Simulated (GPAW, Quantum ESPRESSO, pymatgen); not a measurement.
# Which functional reproduces the cell of KCl (Sylvite)?

The experiment: a structure determination of KCl (Sylvite) (American Mineralogist 89 204 2004; from the Crystallography Open Database) gives coordinates of symmetry Fm-3m and, in the standard setting, a = 6.2879 Å, at 298.15 K. Of 2 other database entries left by a screen for date, conditions and known doubts (one for each paper, copies merged, outliers from papers on other subjects dropped), 2 agree within 0.3 % on the edges; their volumes differ by -0.4 to +0.2 %. The calculations give a static lattice, without the thermal and zero-point expansion that the measured cell holds, so a cell somewhat smaller than measured can be the better one. The base settings aren't converged: a higher cutoff moves the PBE volume by +3.7 %. How near does each level of theory come, and at what cost?

Program: Quantum ESPRESSO 7.5. Level of theory: plane-wave DFT, scalar-relativistic, without spin-orbit coupling; levels PBE, PBEsol, LDA, rVV10, rev-vdW-DF2 and PBE-D3(BJ), program as each step says. Results are calculated unless marked as measured.

## 1. Set-up

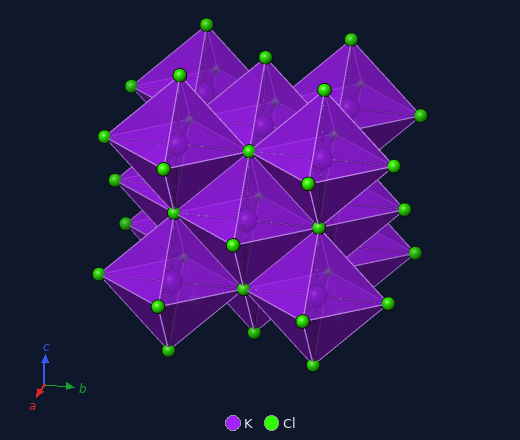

Start, viewed slightly off an axis; potassium purple, chlorine green. This picture shows the conventional cell, with its axes. Some periodic images of atoms are drawn too.

As a file:

```cif
data_structure
_symmetry_space_group_name_H-M 'Fm-3m'
_symmetry_Int_Tables_number 225
_cell_length_a 6.2879
_cell_length_b 6.2879
_cell_length_c 6.2879
_cell_angle_alpha 90.000
_cell_angle_beta 90.000
_cell_angle_gamma 90.000
_cell_volume 248.61
loop_
_atom_site_label
_atom_site_type_symbol
_atom_site_symmetry_multiplicity
_atom_site_Wyckoff_symbol
_atom_site_fract_x
_atom_site_fract_y
_atom_site_fract_z
_atom_site_occupancy
K1 K 4 a 0.00000 0.00000 0.00000 1
Cl1 Cl 4 b 0.50000 0.00000 0.00000 1
```

## 2. PBE, the base run (Quantum ESPRESSO, GBRV 1.5 ultrasoft)

The work starts with PBE at the base settings of this series. The cutoff is 544 eV.

The input, pw.in:

```
&control
  calculation = 'vc-relax'
  pseudo_dir = './'
  outdir = './tmp'
  disk_io = 'none'
  tstress = .true.
  tprnfor = .true.
  forc_conv_thr = 3.89e-04
  etot_conv_thr = 1.0e-4
  nstep = 60
/
&system
  ibrav = 0
  nat = 2
  ntyp = 2
  ecutwfc = 40
  ecutrho = 240
  occupations = 'smearing'
  smearing = 'fd'
  degauss = 0.00367
/
&electrons
  conv_thr = 1.0e-08
  mixing_beta = 0.4
  electron_maxstep = 120
/
&ions
/
&cell
  press_conv_thr = 0.15
/
ATOMIC_SPECIES
  K 39.098 k_pbe_v1.4.uspp.F.UPF
  Cl 35.450 cl_pbe_v1.4.uspp.F.UPF
CELL_PARAMETERS angstrom
  0.00000000 3.14395000 3.14395000
  3.14395000 0.00000000 3.14395000
  3.14395000 3.14395000 0.00000000
ATOMIC_POSITIONS crystal
  K 0.00000000 0.00000000 0.00000000
  Cl 0.50000000 0.50000000 0.50000000
K_POINTS automatic
  7 7 7 0 0 0
```

On the command line:

```bash
> OMP_NUM_THREADS=1 mpirun -n 4 pw.x -nk 4 -in pw.in > pw.x.log
```

The program printed:

```text
Program PWSCF v.7.5 starts

     This program is part of the open-source Quantum ESPRESSO suite
     for quantum simulation of materials; please cite
         "P. Giannozzi et al., J. Phys.:Condens. Matter 21 395502 (2009);
         "P. Giannozzi et al., J. Phys.:Condens. Matter 29 465901 (2017);
         "P. Giannozzi et al., J. Chem. Phys. 152 154105 (2020);
          URL
     in publications or presentations arising from this work. More details at

     Parallel version (MPI & OpenMP), running on       4 processor cores
     Number of MPI processes:                 4
     Threads/MPI process:                     1

     MPI processes distributed on     1 nodes
     181052 MiB available memory on the printing compute node when the environment starts

     Current dimensions of program PWSCF are:
     Max number of different atomic species (ntypx) = 10
     Max number of k-points (npk) =  40000
     Max angular momentum in pseudopotentials (lmaxx) =  4
     Message from routine setup:
     using ibrav=0 with symmetry is DISCOURAGED, use correct ibrav instead

     K-points division:     npool     =       4
     Subspace diagonalization in iterative solution of the eigenvalue problem:
     a serial algorithm will be used

     G-vector sticks info
     --------------------
     sticks:   dense  smooth     PW     G-vecs:    dense   smooth      PW
     Sum        1159     769    241                26301    14331    2421

     Using Slab Decomposition

     bravais-lattice index     =            0
     lattice parameter (alat)  =       8.4021  a.u.
     unit-cell volume          =     419.4242 (a.u.)^3
     number of atoms/cell      =            2
     number of atomic types    =            2
     number of electrons       =        16.00
     number of Kohn-Sham states=           12
     kinetic-energy cutoff     =      40.0000  Ry
     charge density cutoff     =     240.0000  Ry
     scf convergence threshold =      1.0E-08
     mixing beta               =       0.4000
     number of iterations used =            8  plain     mixing
     energy convergence thresh.=      1.0E-04
     force convergence thresh. =      3.9E-04
     press convergence thresh. =      1.5E-01
     Exchange-correlation=  SLA  PW   PBX  PBC
                           (   1   4   3   4   0   0   0)
     nstep                     =           60

     celldm(1)=   8.402132  celldm(2)=   0.000000  celldm(3)=   0.000000
     celldm(4)=   0.000000  celldm(5)=   0.000000  celldm(6)=   0.000000

     crystal axes: (cart. coord. in units of alat)
               a(1) = (   0.000000   0.707107   0.707107 )
               a(2) = (   0.707107   0.000000   0.707107 )
               a(3) = (   0.707107   0.707107   0.000000 )

     reciprocal axes: (cart. coord. in units 2 pi/alat)
               b(1) = ( -0.707107  0.707107  0.707107 )
               b(2) = (  0.707107 -0.707107  0.707107 )
               b(3) = (  0.707107  0.707107 -0.707107 )

     PseudoPot. # 1 for K  read from file:
     ./k_pbe_v1.4.uspp.F.UPF
     Pseudo is Ultrasoft + core correction, Zval =  9.0
     Generated by new atomic code, or converted to UPF format
     Using radial grid of  841 points,  6 beta functions with:
                l(1) =   0
                l(2) =   0
                l(3) =   1
                l(4) =   1
                l(5) =   2
                l(6) =   2
     Q(r) pseudized with  6 coefficients,  rinner =    1.500   1.500   1.500
                                                       1.500   1.500

     PseudoPot. # 2 for Cl read from file:
     ./cl_pbe_v1.4.uspp.F.UPF
     Pseudo is Ultrasoft + core correction, Zval =  7.0
     Generated by new atomic code, or converted to UPF format
     Using radial grid of  909 points,  6 beta functions with:
                l(1) =   0
                l(2) =   0
                l(3) =   1
                l(4) =   1
[...]
Q(r) pseudized with  8 coefficients,  rinner =    1.300   1.300   1.300
                                                       1.300   1.300

     atomic species   valence    mass     pseudopotential
     K                 9.00    39.09800     K ( 1.00)
     Cl                7.00    35.45000     Cl( 1.00)

     48 Sym. Ops., with inversion, found

   Cartesian axes

     site n.     atom                  positions (alat units)
         1        K      tau(   1) = (   0.0000000   0.0000000   0.0000000  )
         2        Cl     tau(   2) = (   0.7071068   0.7071068   0.7071068  )

     number of k points=    20  Fermi-Dirac smearing, width (Ry)=  0.0037
     [... k-point list left out ...]

     Dense  grid:    26301 G-vectors     FFT dimensions: (  45,  45,  45)

     Smooth grid:    14331 G-vectors     FFT dimensions: (  36,  36,  36)

     Estimated max dynamical RAM per process >      46.15 MB

     Estimated total dynamical RAM >     165.34 MB

     Initial potential from superposition of free atoms

     starting charge      15.4966, renormalised to      16.0000

     negative rho (up, down):  1.565E-02 0.000E+00
     Starting wfcs are   12 randomized atomic wfcs

     total cpu time spent up to now is        0.8 secs

     per-process dynamical memory:    44.3 Mb

     Self-consistent Calculation

[...]
celldm(4)=   0.000000  celldm(5)=   0.000000  celldm(6)=   0.000000

     crystal axes: (cart. coord. in units of alat)
               a(1) = (   0.000000   0.708642   0.708642 )
               a(2) = (   0.708642   0.000000   0.708642 )
               a(3) = (   0.708642   0.708642   0.000000 )

     reciprocal axes: (cart. coord. in units 2 pi/alat)
               b(1) = ( -0.705575  0.705575  0.705575 )
               b(2) = (  0.705575 -0.705575  0.705575 )
               b(3) = (  0.705575  0.705575 -0.705575 )

     PseudoPot. # 1 for K  read from file:
     ./k_pbe_v1.4.uspp.F.UPF
     Pseudo is Ultrasoft + core correction, Zval =  9.0
     Generated by new atomic code, or converted to UPF format
     Using radial grid of  841 points,  6 beta functions with:
[...]
Q(r) pseudized with  6 coefficients,  rinner =    1.500   1.500   1.500
                                                       1.500   1.500

     PseudoPot. # 2 for Cl read from file:
     ./cl_pbe_v1.4.uspp.F.UPF
     Pseudo is Ultrasoft + core correction, Zval =  7.0
     Generated by new atomic code, or converted to UPF format
     Using radial grid of  909 points,  6 beta functions with:
[...]
l(2) =   0
                l(3) =   1
                l(4) =   1
                l(5) =   2
                l(6) =   2
     Q(r) pseudized with  8 coefficients,  rinner =    1.300   1.300   1.300
                                                       1.300   1.300

     atomic species   valence    mass     pseudopotential
     K                 9.00    39.09800     K ( 1.00)
     Cl                7.00    35.45000     Cl( 1.00)

     48 Sym. Ops., with inversion, found

   Cartesian axes

     site n.     atom                  positions (alat units)
         1        K      tau(   1) = (   0.0000000  -0.0000000   0.0000000  )
         2        Cl     tau(   2) = (   0.7086419   0.7086419   0.7086419  )

     number of k points=    20  Fermi-Dirac smearing, width (Ry)=  0.0037
     [... k-point list left out ...]

     Dense  grid:    26469 G-vectors     FFT dimensions: (  45,  45,  45)

     Smooth grid:    14331 G-vectors     FFT dimensions: (  36,  36,  36)

     Estimated max dynamical RAM per process >      46.77 MB

     Estimated total dynamical RAM >     167.71 MB

     Initial potential from superposition of free atoms

     starting charge      15.4966, renormalised to      16.0000

[...]
Starting wfcs are   12 randomized atomic wfcs

[...]
per-process dynamical memory:    44.6 Mb

     Self-consistent Calculation

[...]
c_bands:  2 eigenvalues not converged
     c_bands:  3 eigenvalues not converged
     c_bands:  2 eigenvalues not converged
     c_bands:  2 eigenvalues not converged
     c_bands:  3 eigenvalues not converged
[...]
total energy              =     -90.56881329 Ry
[...]
iteration # 11     ecut=    40.00 Ry     beta= 0.40
     Davidson diagonalization with overlap
     ethr =  8.09E-11,  avg # of iterations =  4.8

[...]
total cpu time spent up to now is       16.9 secs

     total energy              =     -90.56881330 Ry
     estimated scf accuracy    <       0.00000002 Ry

     iteration # 12     ecut=    40.00 Ry     beta= 0.40
     Davidson diagonalization with overlap
     ethr =  8.09E-11,  avg # of iterations =  2.0

[...]
total cpu time spent up to now is       17.1 secs

     total energy              =     -90.56881330 Ry
     estimated scf accuracy    <          3.0E-09 Ry

     iteration # 13     ecut=    40.00 Ry     beta= 0.40
     Davidson diagonalization with overlap
     ethr =  1.86E-11,  avg # of iterations =  4.1

     negative rho (up, down):  1.457E-02 0.000E+00

     total cpu time spent up to now is       17.3 secs

     total energy              =     -90.56881330 Ry
     estimated scf accuracy    <          1.7E-09 Ry

     iteration # 14     ecut=    40.00 Ry     beta= 0.40
     Davidson diagonalization with overlap
     ethr =  1.05E-11,  avg # of iterations =  3.0

     negative rho (up, down):  1.457E-02 0.000E+00

     total cpu time spent up to now is       17.6 secs

     total energy              =     -90.56881330 Ry
     estimated scf accuracy    <          3.1E-10 Ry

     iteration # 15     ecut=    40.00 Ry     beta= 0.40
     Davidson diagonalization with overlap
     ethr =  1.91E-12,  avg # of iterations =  4.2

     negative rho (up, down):  1.457E-02 0.000E+00

     total cpu time spent up to now is       17.9 secs

     End of self-consistent calculation
     [... eigenvalues left out ...]
     the Fermi energy is     2.2316 ev

!    total energy              =     -90.56881330 Ry
     estimated scf accuracy    <          5.6E-11 Ry
     smearing contrib. (-TS)   =      -0.00000000 Ry
     internal energy E=F+TS    =     -90.56881330 Ry

     The total energy is F=E-TS. E is the sum of the following terms:
     one-electron contribution =     -30.42458847 Ry
     hartree contribution      =      20.03828538 Ry
     xc contribution           =     -18.59989892 Ry
     ewald contribution        =     -61.58261129 Ry

     convergence has been achieved in  15 iterations

     negative rho (up, down):  1.457E-02 0.000E+00

     Forces acting on atoms (cartesian axes, Ry/au):

     atom    1 type  1   force =    -0.00000000    0.00000000    0.00000000
     atom    2 type  2   force =    -0.00000000    0.00000000    0.00000000

     Total force =     0.000000     Total SCF correction =     0.000000

     Computing stress (Cartesian axis) and pressure

     negative rho (up, down):  1.457E-02 0.000E+00
          total   stress  (Ry/bohr**3)                   (kbar)     P=        0.23
   0.00000156  -0.00000000   0.00000000            0.23       -0.00        0.00
  -0.00000000   0.00000156  -0.00000000           -0.00        0.23       -0.00
   0.00000000  -0.00000000   0.00000156            0.00       -0.00        0.23

     Message from routine punch:
     Nothing written, as per user request (disk_io='none')

     [... timings left out ...]
=------------------------------------------------------------------------------=
   JOB DONE.
=------------------------------------------------------------------------------=
```

Run time: 19 s. Hardware: 4 MPI ranks of Arm Neoverse V2, shared host; peak memory 0.33 GiB; 75 s of CPU time.

Relaxation path:

```
step  energy less that of the first step (eV)  largest force (eV/Å)  volume (Å³)
   1                                   0.0000                0.0000        62.15
   2                                   0.0000                0.0000        62.20
   3                                  -0.0001                0.0000        62.25
   4                                  -0.0001                0.0000        62.33
   5                                  -0.0002                0.0000        62.45
   6                                  -0.0002                0.0000        62.56
   7                                  -0.0019                0.0000        62.56
```

```
conventional cell, symmetrised  before  after  change
                         a (Å)   6.288  6.302  +0.2 %
                         b (Å)   6.288  6.302  +0.2 %
                         c (Å)   6.288  6.302  +0.2 %
              volume (Å³/atom)   31.08  31.28  +0.7 %
```

Final coordinates:

```
CELL_PARAMETERS angstrom
0.00000 3.15078 3.15078
3.15078 0.00000 3.15078
3.15078 3.15078 0.00000
ATOMIC_POSITIONS crystal
K 0.00000 0.00000 0.00000
Cl 0.50000 0.50000 0.50000
```

Quantum ESPRESSO ends a cell relaxation with one calculation on a basis chosen anew, whose energy isn't comparable with those of the walk. The program keeps the symmetry of the start, so no distortion to lower symmetry was tested.

Conventional cell: a = 6.3015 Å (+0.22 %); volume 31.279 Å³ an atom.

PBE: volume error +0.7 %.

## 3. PBEsol

PBEsol weakens the gradient correction of PBE to suit densely packed solids, so it should fall between LDA and PBE.

pw.in: that of step 2 with these lines changed.

```diff
@@ -32,4 +32,4 @@
 ATOMIC_SPECIES
-  K 39.098 k_pbe_v1.4.uspp.F.UPF
-  Cl 35.450 cl_pbe_v1.4.uspp.F.UPF
+  K 39.098 k_pbesol_v1.4.uspp.F.UPF
+  Cl 35.450 cl_pbesol_v1.4.uspp.F.UPF
 CELL_PARAMETERS angstrom
```

The program printed:

```text
[banner, memory and clock lines left out]
Program PWSCF v.7.5 starts

          URL

     Message from routine setup:
     using ibrav=0 with symmetry is DISCOURAGED, use correct ibrav instead

     G-vector sticks info

     bravais-lattice index     =            0
     lattice parameter (alat)  =       8.4021  a.u.
     unit-cell volume          =     419.4242 (a.u.)^3
     number of atoms/cell      =            2
[...]
Computing stress (Cartesian axis) and pressure

     negative rho (up, down):  1.445E-02 0.000E+00
          total   stress  (Ry/bohr**3)                   (kbar)     P=       -1.59
[...]
-0.00000000  -0.00001078  -0.00000000           -0.00       -1.59       -0.00
  -0.00000000  -0.00000000  -0.00001078           -0.00       -0.00       -1.59

     Message from routine punch:
     Nothing written, as per user request (disk_io='none')

     [... timings left out ...]
[key lines of the parts left out:]
!    total energy              =     -90.40959431 Ry
the Fermi energy is     2.6585 ev
convergence has been achieved in  12 iterations
```

The job ended after 20 s (4 MPI ranks; peak memory 0.33 GiB).

Conventional cell: a = 6.1881 Å (-1.59 %); volume 29.620 Å³ an atom.

PBEsol: volume error -4.7 %, against +0.7 % for PBE; the edges move by 1.80 % at most.

## 4. LDA

LDA binds too strongly as a rule, so it should give a small cell.

pw.in: that of step 3 with these lines changed.

```diff
@@ -32,4 +32,4 @@
 ATOMIC_SPECIES
-  K 39.098 k_pbesol_v1.4.uspp.F.UPF
-  Cl 35.450 cl_pbesol_v1.4.uspp.F.UPF
+  K 39.098 k_lda_v1.4.uspp.F.UPF
+  Cl 35.450 cl_lda_v1.4.uspp.F.UPF
 CELL_PARAMETERS angstrom
```

The program printed:

```text
[banner, memory and clock lines left out]
Program PWSCF v.7.5 starts

          URL

     Message from routine setup:
     using ibrav=0 with symmetry is DISCOURAGED, use correct ibrav instead

     G-vector sticks info

     bravais-lattice index     =            0
     lattice parameter (alat)  =       8.4021  a.u.
     unit-cell volume          =     419.4242 (a.u.)^3
     number of atoms/cell      =            2
[...]
Computing stress (Cartesian axis) and pressure

     negative rho (up, down):  1.402E-02 0.000E+00
          total   stress  (Ry/bohr**3)                   (kbar)     P=       -3.97
[...]
-0.00000000  -0.00002696  -0.00000000           -0.00       -3.97       -0.00
   0.00000000  -0.00000000  -0.00002696            0.00       -0.00       -3.97

     Message from routine punch:
     Nothing written, as per user request (disk_io='none')

     [... timings left out ...]
[key lines of the parts left out:]
!    total energy              =     -90.54167473 Ry
the Fermi energy is     3.1424 ev
convergence has been achieved in  12 iterations
```

The job ended after 21 s (4 MPI ranks; peak memory 0.32 GiB).

Conventional cell: a = 6.0469 Å (-3.83 %); volume 27.638 Å³ an atom.

The last calculation, on a fresh basis, leaves -0.40 GPa. That residue limits the comparison, and a cutoff test may show a larger error.

LDA: volume error -11.1 %, against +0.7 % for PBE; the edges move by 4.04 % at most.

## 5. rVV10

rVV10 joins a stiff exchange to a nonlocal correlation term; it runs on the PBE potentials.

pw.in: that of step 4 with these lines changed.

```diff
@@ -20,2 +20,3 @@
   degauss = 0.00367
+  input_dft = 'rvv10'
 /
@@ -32,4 +33,4 @@
 ATOMIC_SPECIES
-  K 39.098 k_lda_v1.4.uspp.F.UPF
-  Cl 35.450 cl_lda_v1.4.uspp.F.UPF
+  K 39.098 k_pbe_v1.4.uspp.F.UPF
+  Cl 35.450 cl_pbe_v1.4.uspp.F.UPF
 CELL_PARAMETERS angstrom
```

The program printed:

```text
[banner, memory and clock lines left out]
Program PWSCF v.7.5 starts

          URL

     IMPORTANT: XC functional enforced from input :
     Exchange-correlation= RVV10
                           (   1   4  13   4  26   0   0)
     Any further DFT definition will be discarded
     Please, verify this is what you really want

     Message from routine setup:
     using ibrav=0 with symmetry is DISCOURAGED, use correct ibrav instead

     G-vector sticks info
[...]
Computing stress (Cartesian axis) and pressure

     negative rho (up, down):  1.402E-02 0.000E+00
          total   stress  (Ry/bohr**3)                   (kbar)     P=       -2.01
[...]
0.00000000  -0.00001367  -0.00000000            0.00       -2.01       -0.00
  -0.00000000   0.00000000  -0.00001367           -0.00        0.00       -2.01

     Message from routine punch:
     Nothing written, as per user request (disk_io='none')

     [... timings left out ...]
[key lines of the parts left out:]
!    total energy              =     -90.70061976 Ry
the Fermi energy is     2.5634 ev
convergence has been achieved in  17 iterations
```

Elapsed: 37 s, on 4 MPI ranks; peak memory 0.51 GiB; 2.5 min of CPU time.

Conventional cell: a = 6.1834 Å (-1.66 %); volume 29.553 Å³ an atom.

rVV10: volume error -4.9 %, against +0.7 % for PBE; the edges move by 1.87 % at most.

(Continued in part 2 of 2.)

[Logs are printed without paths, hosts, clocks, repeated set-up lines and the standing remarks that a program may print on its own settings, such as how far it seeks lower states.]

[Hosts, paths, dates, database ids (printed as entryN), source tags and the programs' standing remarks are cut or masked in the printed files.]

[Quantum ESPRESSO's closing line is left out.]
